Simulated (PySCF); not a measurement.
## Single-point calculation of Si3N2H9 (charge −1)

- system: Si3N2H9, charge −1
- method: RPA (r2SCAN0)/6-31G*, RKS (PySCF 2.14.0)

The geometry comes from this level: GFN2-xTB.

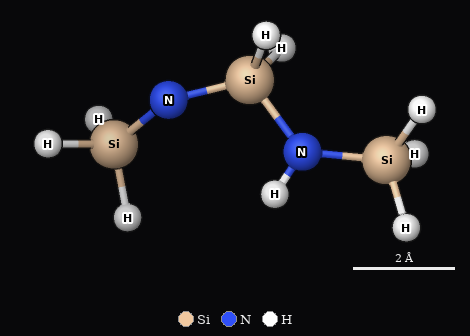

**Figure 1.** The structure (ball-and-stick view, seen at a tilt).

## Input (run.py)
```python
from pyscf import gto, dft
from pyscf.gw.rpa import RPA

mol = gto.Mole()
mol.atom = '''
Si    -2.839332     4.249937     1.823038
N     -0.405233     2.378806     2.551263
Si     1.713698     0.577576     1.098233
N      0.291075    -2.093420    -0.411148
Si     1.536952    -4.207211    -2.447403
H     -4.019277     5.122896     4.221043
H     -2.264610     6.617405     0.386695
H     -5.000215     3.165801     0.338998
H      3.458520    -0.579900     2.965056
H      3.368985     1.600749    -0.947717
H     -1.604642    -2.000351    -0.296706
H      3.826582    -5.383036    -1.385396
H      2.279350    -3.230884    -4.969961
H     -0.341833    -6.218352    -2.926033
'''
mol.basis = '6-31g*'
mol.cart = True
mol.charge = -1
mol.verbose = 4
mol.unit = 'bohr'
mol.max_memory = 1860
mol.build()

mf = dft.RKS(mol, xc='r2scan0')
mf.kernel()

rpa = RPA(mf)
rpa.kernel()
e_exx = mf.to_hf().energy_tot(mf.make_rdm1())
etot = e_exx + rpa.e_corr
print(f'total energy: {etot:.8f} hartree')
```

Machine: 1 thread of Intel Xeon @ 2.50GHz (Skylake/Cascade Lake), 189 GiB of memory available, shared host.

Run as:
```bash
OMP_NUM_THREADS=1 python run.py
```

## Log
```
PySCF version 2.14.0

[INPUT] num. atoms = 14
[INPUT] num. electrons = 66
[INPUT] charge = -1
[INPUT] spin (= nelec alpha-beta = 2S) = 0
[INPUT] symmetry False subgroup None
[INPUT] Mole.unit = bohr
[INPUT] Cartesian GTO integrals (6d 10f)
[INPUT] Symbol           X                Y                Z      unit          X                Y                Z       unit  Magmom
[INPUT]  1 Si    -1.502509788636   2.248969808246   0.964710164241 AA   -2.839332000000   4.249937000000   1.823038000000 Bohr   0.0
[INPUT]  2 N     -0.214440068713   1.258809924400   1.350070238663 AA   -0.405233000000   2.378806000000   2.551263000000 Bohr   0.0
[INPUT]  3 Si     0.906849927999   0.305640056774   0.581159875880 AA    1.713698000000   0.577576000000   1.098233000000 Bohr   0.0
[INPUT]  4 N      0.154030256669  -1.107790156884  -0.217570151915 AA    0.291075000000  -2.093420000000  -0.411148000000 Bohr   0.0
[INPUT]  5 Si     0.813319972678  -2.226360182732  -1.295109893537 AA    1.536952000000  -4.207211000000  -2.447403000000 Bohr   0.0
[INPUT]  6 H     -2.126909792775   2.710919817113   2.233679761913 AA   -4.019277000000   5.122896000000   4.221043000000 Bohr   0.0
[INPUT]  7 H     -1.198380003622   3.501779921428   0.204630181577 AA   -2.264610000000   6.617405000000   0.386695000000 Bohr   0.0
[INPUT]  8 H     -2.645999827700   1.675269743508   0.179390016147 AA   -5.000215000000   3.165801000000   0.338998000000 Bohr   0.0
[INPUT]  9 H      1.830169967511  -0.306869864613   1.569040064302 AA    3.458520000000  -0.579900000000   2.965056000000 Bohr   0.0
[INPUT] 10 H      1.782790085931   0.847079891203  -0.501510238801 AA    3.368985000000   1.600749000000  -0.947717000000 Bohr   0.0
[INPUT] 11 H     -0.849139978085  -1.058540163041  -0.157010053543 AA   -1.604642000000  -2.000351000000  -0.296706000000 Bohr   0.0
[INPUT] 12 H      2.024939990117  -2.848579976762  -0.733119991300 AA    3.826582000000  -5.383036000000  -1.385396000000 Bohr   0.0
[INPUT] 13 H      1.206180075711  -1.709710183926  -2.629990100361 AA    2.279350000000  -3.230884000000  -4.969961000000 Bohr   0.0
[INPUT] 14 H     -0.180890233540  -3.290610167879  -1.548389982000 AA   -0.341833000000  -6.218352000000  -2.926033000000 Bohr   0.0

nuclear repulsion = 344.119548831739
number of shells = 54
number of NR pGTOs = 248
number of NR cGTOs = 105
basis = 6-31g*
ecp = {}

******** <class 'pyscf.dft.rks.RKS'> ********
method = RKS
initial guess = minao
damping factor = 0
level_shift factor = 0
DIIS = <class 'pyscf.scf.diis.CDIIS'>
diis_start_cycle = 1
diis_space = 8
diis_damp = 0
SCF conv_tol = 1e-09
SCF conv_tol_grad = None
SCF max_cycles = 50
direct_scf = True
direct_scf_tol = 1e-13
XC library pyscf.dft.libxc version 7.0.0
    S. Lehtola, C. Steigemann, M. J.T. Oliveira, and M. A.L. Marques.,  SoftwareX 7, 1–5 (2018)
XC functionals = r2scan0
radial grids:
    Treutler-Ahlrichs [JCP 102, 346 (1995); DOI:10.1063/1.469408] (M4) radial grids

becke partition: Becke, JCP 88, 2547 (1988); DOI:10.1063/1.454033
pruning grids: <function nwchem_prune>
grids dens level: 3
symmetrized grids: False
atomic radii adjust function: <function treutler_atomic_radii_adjust>
small_rho_cutoff = 0
Set gradient conv threshold to 3.16228e-05
Initial guess from minao.
tot grids = 173616
init E= -983.217181257659
  HOMO = -0.302060142085192  LUMO = -0.0205640795233257  gap/eV = 7.65990
cycle= 1 E= -983.119736593617  delta_E= 0.0974  |g|= 0.775  |ddm|= 3.41
  HOMO = 0.10681751091027  LUMO = 0.188569701229069  gap/eV = 2.22459
cycle= 2 E= -982.766585378675  delta_E= 0.353  |g|= 1.37  |ddm|= 2.65
  HOMO = -0.0683386761332869  LUMO = 0.177978788918904  gap/eV = 6.70264
cycle= 3 E= -983.261413855887  delta_E= -0.495  |g|= 0.146  |ddm|=    2
  HOMO = -0.0533880125655424  LUMO = 0.170809278025902  gap/eV = 6.10072
cycle= 4 E= -983.264729270742  delta_E= -0.00332  |g|= 0.0934  |ddm|= 0.217
  HOMO = -0.0574017990292388  LUMO = 0.17348165715969  gap/eV = 6.28266
cycle= 5 E= -983.266627387363  delta_E= -0.0019  |g|= 0.00792  |ddm|= 0.0825
  HOMO = -0.057546676557533  LUMO = 0.174100718999483  gap/eV = 6.30345
cycle= 6 E= -983.266646098765  delta_E= -1.87e-05  |g|= 0.00178  |ddm|= 0.013
  HOMO = -0.0575521546651814  LUMO = 0.174123347539906  gap/eV = 6.30421
cycle= 7 E= -983.266646991698  delta_E= -8.93e-07  |g|= 0.000393  |ddm|= 0.00269
  HOMO = -0.0575449294233463  LUMO = 0.17413260350167  gap/eV = 6.30427
cycle= 8 E= -983.266647035778  delta_E= -4.41e-08  |g|= 9.14e-05  |ddm|= 0.00063
  HOMO = -0.0575306894918253  LUMO = 0.174141497370441  gap/eV = 6.30412
cycle= 9 E= -983.266647038506  delta_E= -2.73e-09  |g|= 1.56e-05  |ddm|= 0.000155
  HOMO = -0.0575285668098342  LUMO = 0.174139915957248  gap/eV = 6.30402
cycle= 10 E= -983.266647038574  delta_E= -6.78e-11  |g|= 3.5e-06  |ddm|= 2.91e-05
  HOMO = -0.0575284074159681  LUMO = 0.174140591028321  gap/eV = 6.30403
```

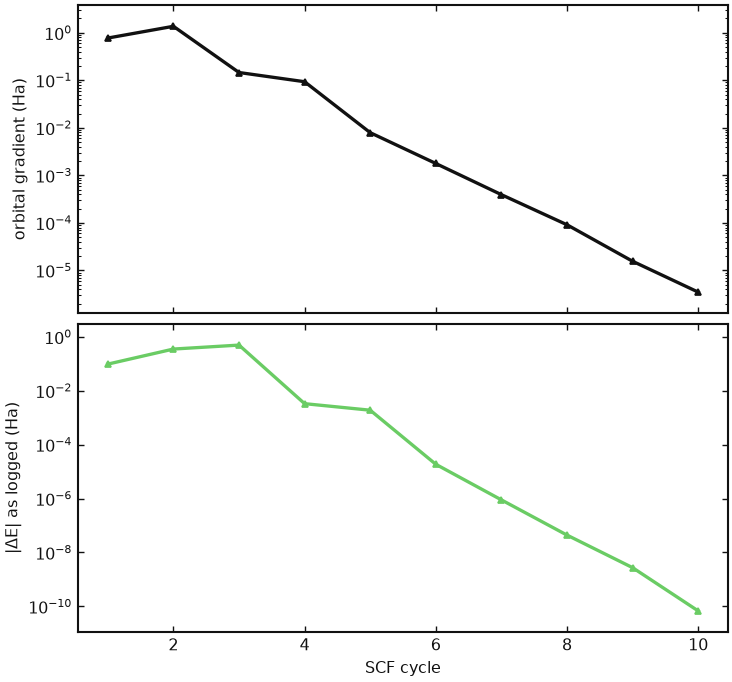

**Figure 2.** Convergence of the self-consistent field: orbital gradient and size of the energy change against the SCF cycle. The residual falls almost steadily, with no more than small rises.

```
Extra cycle  E= -983.266647038583  delta_E= -9.32e-12  |g|= 2.99e-06  |ddm|= 8.3e-06
converged SCF energy = -983.266647038583
Default auxbasis cc-pvdz-ri is used for N 6-31g*
Default auxbasis cc-pvdz-ri is used for H 6-31g*
Default auxbasis cc-pvdz-ri is used for Si 6-31g*

******** <class 'pyscf.gw.rpa.RPA'> ********
method = RPA
nocc = 33  nmo = 105
mem_avail = 1582.18  mem_blk = 0.09  auxlen = 537

******** <class 'pyscf.df.df.DF'> ********
auxbasis = auxmol.basis = {'N': 'cc-pvdz-ri', 'H': 'cc-pvdz-ri', 'Si': 'cc-pvdz-ri'}
Lowest orbital energy difference:  2.3167e-01
E(RPA) = -981.867461568672  E_corr = -0.917348140242159  E_hf = -980.95011342843
total energy: -981.85970343 hartree
```

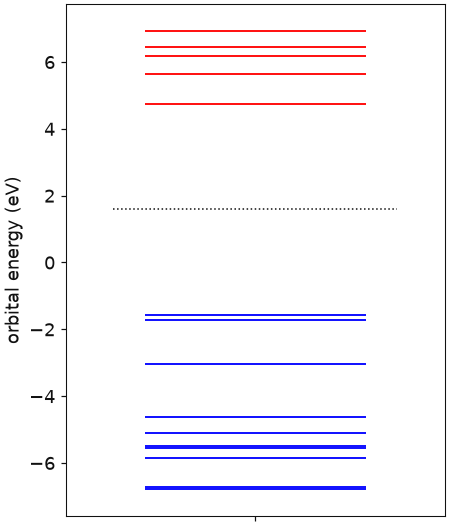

**Figure 3.** Orbital energies near the frontier (SCF reference); the dotted line parts filled from empty levels, and levels within 0.02 eV of each other stand side by side. Highest filled −1.57 eV, lowest empty 4.74 eV, 6.31 eV apart.

## Summary

| quantity | value |
| --- | --- |
| outcome | converged |
| total energy | −981.859703 hartree |
| SCF energy | −983.266647 hartree |
| correlation energy | −0.917348 hartree |
| basis functions | 105 |
| HOMO of the SCF reference | −1.57 eV |
| LUMO of the SCF reference | 4.74 eV |
| wall time | 89 s (CPU time 57 s; the host was busy) |
| peak memory | 0.61 GiB |
